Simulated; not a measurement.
System: ZrCo₃B₂, space group P6/mmm (No. 191).

Structure:
```xyz
6
Lattice="4.7949 0.0000 0.0000 -2.3975 4.1525 0.0000 0.0000 0.0000 3.0224" Properties=species:S:1:pos:R:3 pbc="T T T"
Zr    0.0000    0.0000    0.0000
Co    2.3975    0.0000    1.5112
Co    1.1987    2.0763    1.5112
Co   -1.1987    2.0763    1.5112
B     0.0000    2.7684    0.0000
B     2.3975    1.3842    0.0000
```

One of the inputs:
```
crystal:
  lattice:
    - [4.7949436692, 0.0, 0.0]
    - [-2.3974718346, 4.1525430273, 0.0]
    - [0.0, 0.0, 3.0224249241]
  atoms:
    - { symbol: Zr, position: [0.0, 0.0, 0.0] }
    - { symbol: Co, position: [0.5, 0.0, 0.5] }
    - { symbol: Co, position: [0.5, 0.5, 0.5] }
    - { symbol: Co, position: [0.0, 0.5, 0.5] }
    - { symbol: B, position: [0.3333333333, 0.6666666667, 0.0] }
    - { symbol: B, position: [0.6666666667, 0.3333333333, 0.0] }
basis:
  ecutwfc: 420
kpoints:
  mp_grid: { grid: [12, 12, 12] }
hamiltonian:
  xc: pbesol
scf:
  occupations: { method: gaussian, width: 0.1 }
output:
  forces: true
  stress: true
  eigenvalues: true
```

Launched with:
```bash
dft run input.yaml --threads 1 --pin off --max-ram 2560MiB --backend cpu --events-out ev --progress --plain --runs-dir out
```

Calculation: energy, stress and cell of a relaxed crystal along a series of strains, atoms and what the cell freedom names relaxed within the symmetry; plane waves with PAW datasets, Γ-centred k mesh; energies extrapolated to zero smearing. Level: PBEsol, no spin polarisation.

| setting | value |
| --- | --- |
| wave cutoff | 420 eV |
| k mesh | 12×12×12 |
| occupations | Gaussian |
| smearing width | 0.1 eV |
| strain kind | biaxial in the ab plane |
| cell freedom | length and tilt of c free |

Describe the result: the energy change and volume change against strain. The strain takes the values −3, −2, −1, 0, 1, 2, 3 %.

The energy rises on both sides of the starting structure, which is therefore a minimum along this path. The energy change is 26.16 meV/atom at strain −3 % and 15.86 meV/atom at 3 %; the lowest computed point is at strain 0 % (0.00 meV/atom), and no other minimum shows. The volume change rises from −3.35 % at strain −3 % to 1.86 % at 3 %. The solid is metallic at every point.

```tsv
strain (%)	energy change (meV/atom)	volume change (%)
-3	26.16	-3.35
-2	10.78	-2.12
-1	2.44	-1.00
0	0.00	0.00
1	2.52	0.82
2	8.29	1.37
3	15.86	1.86
```

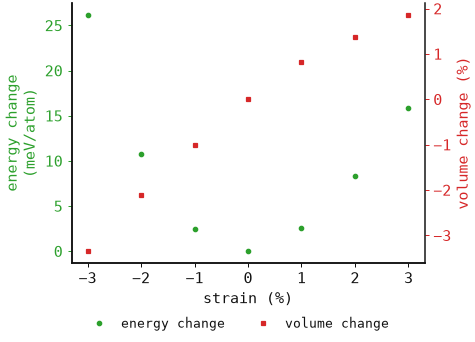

Keep in mind: no spin polarisation, a magnetic state may lie lower.

Wall time of the runs with 6 atoms in the input: PBEsol single point, 6.2 s on one thread of AMD EPYC 9R45 (Zen 5); PBEsol cell relaxation (6 runs), 78 s to 2.5 min each on one thread of Arm Neoverse V2. This isn't a like-for-like benchmark. The hosts were shared, so the times are rough. The program was a development build.
